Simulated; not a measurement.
# Monolayer VO₂F: bands and energy distribution curves

A single sheet of VO₂F, cut from the crystal (space group Cm), with relaxed atoms (a = 3.126 Å and b = 4.181 Å in the plane). On the left, the states along lines of the zone; on the right, cuts at fixed wave vector, each scaled to its own maximum. Taken from an r²SCAN+U calculation by the program (a plane-wave cutoff of 500 eV and 8 × 6 × 1 k-points). Zero is the highest filled state on the path.

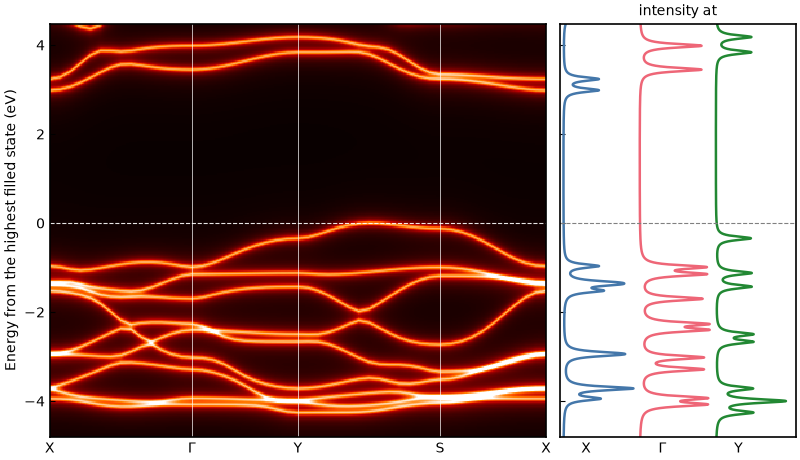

The highest filled state on the path lies between Y and S, about 50 % of the way from Y, the lowest empty one at X: an indirect gap of 2.98 eV, with 3.36 eV for the smallest vertical step, at S. The layer is polar: the vacuum levels on its two sides differ by 1.4 eV, and that field shifts the states of one face against those of the other. Read downwards, the filled peaks at X begin at −0.97, −1.36 and −1.52 eV.

For this picture levels are drawn 100 meV wide (full width at half height), and joined by number between the computed points, so a crossing can look like a narrow gap; bright means much weight. Intensities here are pure spectral weight; light polarisation and matrix elements would change them. Photoemission itself sees only the part below zero. Whether VO₂F takes this crystal structure at room conditions isn't tested here. Gaps from this functional are too small as a rule. Spin–orbit coupling is left out.

Run time: 49 s on 2 threads of Intel Xeon 6975P-C (Granite Rapids), shared host (SCF, states at listed k-points, fields at the nuclei and DOS, r2SCAN+U, spin-polarised, VO2F, 4 atoms, k-mesh 8×6×1, cutoff 500 eV).
